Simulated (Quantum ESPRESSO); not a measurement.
# Phonon transport in BP (F-43m) with pw.x and phono3py

Wanted: κ(T) of BP with its sensitivity to mesh, solver and scattering.

Program: Quantum ESPRESSO 7.5. Level of theory: DFT PBE, scalar-relativistic, plane waves, GBRV ultrasoft pseudopotentials. Results are calculated unless marked as measured.

### Step 1. The structure

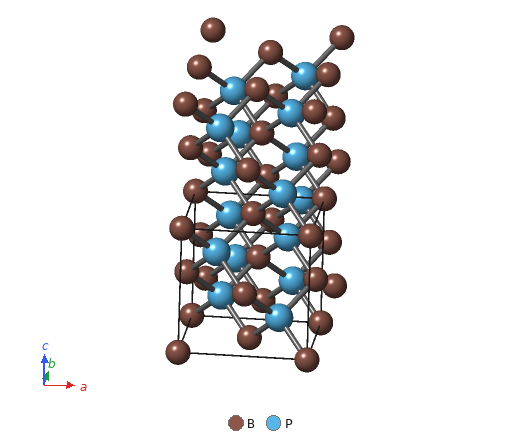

The cell as given, slightly off an axis (boron brown, phosphorus blue). 1×2×2 cells are drawn. This picture shows the conventional cell, with its axes. Bonds to atoms that aren't drawn are left out. Some periodic images of atoms are drawn too.

### Step 2. A first coarse run

Before spending time, one coarse run tells the gap and the pressure of the starting cell.

The input, probe.in:

```
&control
   calculation = 'scf'
   prefix = 'x'
   outdir = './tmp'
   pseudo_dir = './pseudo'
   tprnfor = .true.
   tstress = .true.
   verbosity = 'high'
/
&system
   ibrav = 0
   nat = 2
   ntyp = 2
   ecutwfc = 40.0
   ecutrho = 240.0
   occupations = 'smearing'
   smearing = 'gaussian'
   degauss = 0.01
/
&electrons
   conv_thr = 1.0d-07
   mixing_beta = 0.7
   electron_maxstep = 100
/
ATOMIC_SPECIES
 B      10.8100  B.upf
 P      30.9738  P.upf
CELL_PARAMETERS angstrom
     0.000000000    2.269000000    2.269000000
     2.269000000    0.000000000    2.269000000
     2.269000000    2.269000000    0.000000000
ATOMIC_POSITIONS crystal
 B      0.000000000   0.000000000   0.000000000
 P      0.250000000   0.250000000   0.250000000
K_POINTS automatic
 6 6 6 0 0 0
```

The run is started by

```
$ OMP_NUM_THREADS=1 mpirun -n 8 pw.x -nk 8 -in probe.in > probe.out
```

Log:

```text
Program PWSCF v.7.5

     This program is part of the open-source Quantum ESPRESSO suite
     for quantum simulation of materials; please cite
         "P. Giannozzi et al., J. Phys.:Condens. Matter 21 395502 (2009);
         "P. Giannozzi et al., J. Phys.:Condens. Matter 29 465901 (2017);
         "P. Giannozzi et al., J. Chem. Phys. 152 154105 (2020);
     in publications or presentations arising from this work. More details at

     Message from routine setup:
     using ibrav=0 with symmetry is DISCOURAGED, use correct ibrav instead

     G-vector sticks info
     --------------------
     sticks:   dense  smooth     PW     G-vecs:    dense   smooth      PW
     Sum         595     409    127                 9841     5329     965

     Using Slab Decomposition

     bravais-lattice index     =            0
     lattice parameter (alat)  =       6.0638  a.u.
     unit-cell volume          =     157.6631 (a.u.)^3
     number of atoms/cell      =            2
     number of atomic types    =            2
     number of electrons       =         8.00
     number of Kohn-Sham states=            8
     kinetic-energy cutoff     =      40.0000  Ry
     charge density cutoff     =     240.0000  Ry
     scf convergence threshold =      1.0E-07
     mixing beta               =       0.7000
     number of iterations used =            8  plain     mixing
     Exchange-correlation=  SLA  PW   PBX  PBC
                           (   1   4   3   4   0   0   0)

     celldm(1)=   6.063849  celldm(2)=   0.000000  celldm(3)=   0.000000
     celldm(4)=   0.000000  celldm(5)=   0.000000  celldm(6)=   0.000000

     crystal axes: (cart. coord. in units of alat)
               a(1) = (   0.000000   0.707107   0.707107 )
               a(2) = (   0.707107   0.000000   0.707107 )
               a(3) = (   0.707107   0.707107   0.000000 )

     reciprocal axes: (cart. coord. in units 2 pi/alat)
               b(1) = ( -0.707107  0.707107  0.707107 )
               b(2) = (  0.707107 -0.707107  0.707107 )
               b(3) = (  0.707107  0.707107 -0.707107 )

     PseudoPot. # 1 for B  read from file:
     ./pseudo/B.upf
     Pseudo is Ultrasoft + core correction, Zval =  3.0
     Using radial grid of  781 points,  4 beta functions with:
                l(1) =   0
                l(2) =   0
                l(3) =   1
                l(4) =   1
     Q(r) pseudized with  8 coefficients,  rinner =    1.100   1.100   1.100

     PseudoPot. # 2 for P  read from file:
     ./pseudo/P.upf
     Pseudo is Ultrasoft + core correction, Zval =  5.0
     Using radial grid of  903 points,  6 beta functions with:
                l(1) =   0
                l(2) =   0
                l(3) =   1
                l(4) =   1
                l(5) =   2
                l(6) =   2
     Q(r) pseudized with  8 coefficients,  rinner =    1.300   1.300   1.300
                                                       1.300   1.300

     atomic species   valence    mass     pseudopotential
     B                 3.00    10.81000     B ( 1.00)
     P                 5.00    30.97380     P ( 1.00)

     24 Sym. Ops. (no inversion) found

                                    s                        frac. trans.

      isym =  1     identity

 cryst.   s( 1) = (     1          0          0      )
                  (     0          1          0      )
                  (     0          0          1      )

 cart.    s( 1) = (  1.0000000 -0.0000000  0.0000000 )
                  ( -0.0000000  1.0000000  0.0000000 )
                  ( -0.0000000  0.0000000  1.0000000 )

      isym =  2     180 deg rotation - cart. axis [0,0,1]

 cryst.   s( 2) = (     0          1         -1      )
                  (     1          0         -1      )
                  (     0          0         -1      )

 cart.    s( 2) = ( -1.0000000  0.0000000  0.0000000 )
                  (  0.0000000 -1.0000000  0.0000000 )
                  (  0.0000000 -0.0000000  1.0000000 )

      isym =  3     180 deg rotation - cart. axis [0,1,0]

 cryst.   s( 3) = (     0         -1          1      )
                  (     0         -1          0      )
                  (     1         -1          0      )

 cart.    s( 3) = ( -1.0000000 -0.0000000 -0.0000000 )
                  (  0.0000000  1.0000000 -0.0000000 )
                  (  0.0000000  0.0000000 -1.0000000 )

      isym =  4     180 deg rotation - cart. axis [1,0,0]

 cryst.   s( 4) = (    -1          0          0      )
                  (    -1          0          1      )
                  (    -1          1          0      )

 cart.    s( 4) = (  1.0000000  0.0000000 -0.0000000 )
                  ( -0.0000000 -1.0000000 -0.0000000 )
                  ( -0.0000000 -0.0000000 -1.0000000 )

      isym =  5     120 deg rotation - cart. axis [-1,-1,-1]

 cryst.   s( 5) = (     0          0          1      )
[...]
cart.    s( 5) = (  0.0000000  1.0000000 -0.0000000 )
[...]
isym =  6     120 deg rotation - cart. axis [-1,1,1]

 cryst.   s( 6) = (     1         -1          0      )
[...]
cart.    s( 6) = ( -0.0000000 -1.0000000 -0.0000000 )
[...]
isym =  7     120 deg rotation - cart. axis [1,1,-1]

 cryst.   s( 7) = (    -1          1          0      )
[...]
cart.    s( 7) = ( -0.0000000  1.0000000  0.0000000 )
[...]
isym =  8     120 deg rotation - cart. axis [1,-1,1]

 cryst.   s( 8) = (     0          0         -1      )
[...]
cart.    s( 8) = (  0.0000000 -1.0000000  0.0000000 )
[...]
isym =  9     120 deg rotation - cart. axis [1,1,1]

 cryst.   s( 9) = (     0          1          0      )
[...]
cart.    s( 9) = ( -0.0000000  0.0000000  1.0000000 )
[...]
isym = 10     120 deg rotation - cart. axis [-1,1,-1]

 cryst.   s(10) = (    -1          0          1      )
[...]
cart.    s(10) = (  0.0000000 -0.0000000  1.0000000 )
[...]
isym = 11     120 deg rotation - cart. axis [1,-1,-1]

 cryst.   s(11) = (     1          0         -1      )
[...]
cart.    s(11) = (  0.0000000  0.0000000 -1.0000000 )
[...]
isym = 12     120 deg rotation - cart. axis [-1,-1,1]

 cryst.   s(12) = (     0         -1          0      )
[...]
cart.    s(12) = ( -0.0000000 -0.0000000 -1.0000000 )
[...]
isym = 13     inv. 180 deg rotation - cart. axis [1,1,0]

[...]
occupation numbers
     1.0000   1.0000   1.0000   1.0000   0.0000   0.0000   0.0000   0.0000

          k = 0.1179 0.1179-0.1179 (   661 PWs)   bands (ev):

    -5.7357   6.3882   8.5566   8.5566  13.2447  13.5296  13.5296  17.8937

     occupation numbers
     1.0000   1.0000   1.0000   1.0000   0.0000   0.0000   0.0000   0.0000

          k = 0.2357 0.2357-0.2357 (   658 PWs)   bands (ev):

    -4.3191   2.4949   7.7537   7.7537  13.1235  14.0789  14.0789  19.3351

     occupation numbers
     1.0000   1.0000   1.0000   1.0000   0.0000   0.0000   0.0000   0.0000

          k =-0.3536-0.3536 0.3536 (   652 PWs)   bands (ev):

    -2.9103   0.1927   7.4643   7.4643  13.0071  13.9335  13.9335  19.3548

     occupation numbers
     1.0000   1.0000   1.0000   1.0000   0.0000   0.0000   0.0000   0.0000

          k = 0.2357 0.0000-0.0000 (   673 PWs)   bands (ev):

    -5.5687   7.2870   7.4908   7.4908  11.6680  15.0786  15.0786  16.1196

     occupation numbers
     1.0000   1.0000   1.0000   1.0000   0.0000   0.0000   0.0000   0.0000

          k = 0.3536 0.1179-0.1179 (   675 PWs)   bands (ev):

    -4.4456   3.9084   6.6938   6.6971  12.1691  15.4323  15.8413  16.1535

     occupation numbers
     1.0000   1.0000   1.0000   1.0000   0.0000   0.0000   0.0000   0.0000

          k =-0.2357-0.4714 0.4714 (   678 PWs)   bands (ev):

    -2.7582   0.8881   5.6418   6.6454  12.5177  15.5775  15.6664  18.1554

     occupation numbers
     1.0000   1.0000   1.0000   1.0000   0.0000   0.0000   0.0000   0.0000

          k =-0.1179-0.3536 0.3536 (   672 PWs)   bands (ev):

    -3.3078   1.7304   5.1940   7.3290  13.1719  15.0277  15.5188  19.0865

     occupation numbers
     1.0000   1.0000   1.0000   1.0000   0.0000   0.0000   0.0000   0.0000

          k = 0.0000-0.2357 0.2357 (   662 PWs)   bands (ev):

[...]
occupation numbers
[...]
k = 0.4714 0.0000-0.0000 (   680 PWs)   bands (ev):

[...]
occupation numbers
[...]
k =-0.1179-0.5893 0.5893 (   674 PWs)   bands (ev):

[...]
occupation numbers
[...]
k =-0.0000-0.4714 0.4714 (   680 PWs)   bands (ev):

[...]
occupation numbers
[...]
k =-0.7071 0.0000 0.0000 (   692 PWs)   bands (ev):

    -1.3826   0.6470   5.1079   5.1079  10.5653  10.8843  21.3053  21.3053

     occupation numbers
     1.0000   1.0000   1.0000   1.0000   0.0000   0.0000   0.0000   0.0000

          k =-0.2357-0.4714 0.7071 (   670 PWs)   bands (ev):

    -3.0969   2.7003   4.2196   5.9601  13.2291  14.7586  15.6923  18.7156

     occupation numbers
     1.0000   1.0000   1.0000   1.0000   0.0000   0.0000   0.0000   0.0000

          k =-0.1179-0.3536 0.5893 (   682 PWs)   bands (ev):

    -1.7956   1.1118   3.7247   5.2492  13.7315  14.9273  17.8204  18.3723

     occupation numbers
     1.0000   1.0000   1.0000   1.0000   0.0000   0.0000   0.0000   0.0000

          k =-0.7071 0.2357 0.0000 (   682 PWs)   bands (ev):

    -1.1837   1.0072   3.9241   4.0476  13.0558  13.6704  18.3291  18.9895

     occupation numbers
     1.0000   1.0000   1.0000   1.0000   0.0000   0.0000   0.0000   0.0000

     the Fermi energy is     9.9001 ev

!    total energy              =     -21.97220260 Ry
     estimated scf accuracy    <       0.00000001 Ry
     smearing contrib. (-TS)   =      -0.00000000 Ry
     internal energy E=F+TS    =     -21.97220260 Ry

     The total energy is F=E-TS. E is the sum of the following terms:
     one-electron contribution =       6.73553496 Ry
     hartree contribution      =       1.27048193 Ry
     xc contribution           =      -8.99497994 Ry
     ewald contribution        =     -20.98323955 Ry

     convergence has been achieved in   6 iterations

     Forces acting on atoms (cartesian axes, Ry/au):

     atom    1 type  1   force =     0.00000000    0.00000000    0.00000000
     atom    2 type  2   force =     0.00000000    0.00000000    0.00000000
     The non-local contrib.  to forces
     atom    1 type  1   force =     0.00000000    0.00000000    0.00000000
     atom    2 type  2   force =     0.00000000    0.00000000    0.00000000
     The ionic contribution  to forces
     atom    1 type  1   force =    -0.00000000    0.00000000    0.00000000
     atom    2 type  2   force =    -0.00000000    0.00000000   -0.00000000
     The local contribution  to forces
     atom    1 type  1   force =    -0.00000000   -0.00000000    0.00000000
     atom    2 type  2   force =     0.00000000    0.00000000    0.00000000
     The core correction contribution to forces
     atom    1 type  1   force =     0.00000000    0.00000000   -0.00000000
     atom    2 type  2   force =    -0.00000000   -0.00000000    0.00000000
     The Hubbard contrib.    to forces
     atom    1 type  1   force =     0.00000000    0.00000000    0.00000000
     atom    2 type  2   force =     0.00000000    0.00000000    0.00000000
     The SCF correction term to forces
     atom    1 type  1   force =    -0.00000000    0.00000000    0.00000000
     atom    2 type  2   force =     0.00000000   -0.00000000   -0.00000000

     Total force =     0.000000     Total SCF correction =     0.000000

     Computing stress (Cartesian axis) and pressure

          total   stress  (Ry/bohr**3)                   (kbar)     P=       10.53
   0.00007161  -0.00000000   0.00000000           10.53       -0.00        0.00
  -0.00000000   0.00007161   0.00000000           -0.00       10.53        0.00
   0.00000000   0.00000000   0.00007161            0.00        0.00       10.53

     kinetic stress (kbar)   5521.15     -0.00     -0.00
                               -0.00   5521.15     -0.00
                               -0.00     -0.00   5521.15

     local   stress (kbar)   -725.57     -0.00      0.00
                               -0.00   -725.57      0.00
                                0.00      0.00   -725.57

     nonloc. stress (kbar)   3245.85     -0.00     -0.00
                               -0.00   3245.85     -0.00
                               -0.00     -0.00   3245.85

     hartree stress (kbar)    395.13      0.00     -0.00
                                0.00    395.13     -0.00
                               -0.00     -0.00    395.13

     exc-cor stress (kbar)   1138.61     -0.00      0.00
                               -0.00   1138.61      0.00
                                0.00      0.00   1138.61

     corecor stress (kbar)  -3038.62      0.00      0.00
                                0.00  -3038.62     -0.00
                                0.00     -0.00  -3038.62

     ewald   stress (kbar)  -6526.03      0.00      0.00
                                0.00  -6526.03      0.00
                                0.00      0.00  -6526.03

     hubbard stress (kbar)      0.00      0.00      0.00
                                0.00      0.00      0.00
                                0.00      0.00      0.00

     DFT-D   stress (kbar)      0.00      0.00      0.00
[...]
XDM     stress (kbar)      0.00      0.00      0.00
[...]
dft-nl  stress (kbar)      0.00      0.00      0.00
                                0.00      0.00      0.00
                                0.00      0.00      0.00

     TS-vdW  stress (kbar)      0.00      0.00      0.00
                                0.00      0.00      0.00
                                0.00      0.00      0.00

     MDB     stress (kbar)      0.00      0.00      0.00
                                0.00      0.00      0.00
                                0.00      0.00      0.00

     3D-RISM stress (kbar)      0.00      0.00      0.00
                                0.00      0.00      0.00
                                0.00      0.00      0.00

     Writing all to output data dir ./tmp/x.save/ :
     XML data file, charge density, pseudopotentials, collected wavefunctions

   JOB DONE.
```

Run time: 1.1 s. Hardware: 8 MPI ranks of Arm Neoverse V2, shared host.

A gap read on the k-mesh alone can miss the band edges.

Numbers from this step:

| Property | Result |
| --- | --- |
| volume per atom | 11.68 Å³ |
| pressure | 1.053 GPa |
| gap on the k-mesh | 1.345 eV |

The start is under 1.1 GPa at this level and looks like an insulator or semiconductor on this mesh.

(Part 1 of 5 ends here.)

[Logs are printed without paths, hosts, clocks, repeated set-up lines and the standing remarks that a program may print on its own settings, such as how far it seeks lower states.]

[Hosts, paths, dates, database ids (printed as entryN), source tags and the programs' standing remarks are cut or masked in the printed files.]

[A step with changed settings may run another functional than the one named; its input shows which.]

[Of the runs on displaced cells, only some may be shown.]
